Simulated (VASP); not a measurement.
# TiAl₃ seen along its three axes

TiAl₃, tetragonal, space group I4/mmm (No. 139); a = 3.814 Å and c = 8.550 Å. The picture shows the structure after relaxing cell and atoms with SCAN in VASP.

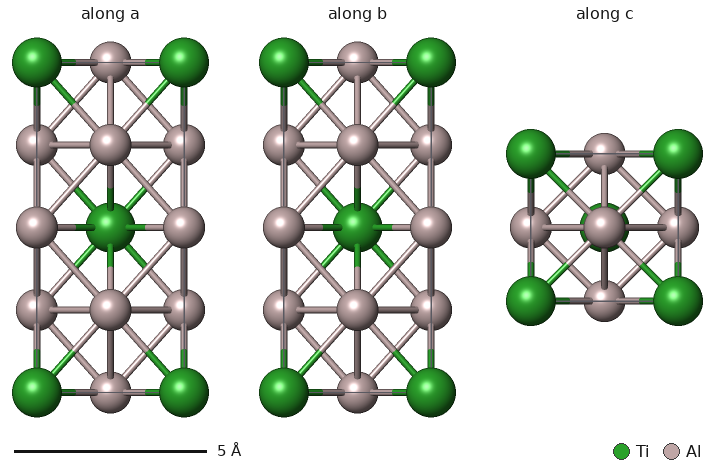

Down c the outline of the cell is a square, 3.81 Å on a side. The other two views show the cell's height c = 8.55 Å.

Atoms that lie behind one another merge in such a view: the 23 balls drawn show at 15 places down a, 15 places down b and 9 places down c.

The run says nothing on whether this crystal structure is the stable one.

Cost of the run (VASP, cell relaxation, SCAN, TiAl3, 4 atoms, k-mesh 9×9×9, cutoff 350 eV): 54 s of wall time on 4 MPI ranks of Intel Xeon Platinum 8259CL at 2.50GHz (Skylake/Cascade Lake), shared host.
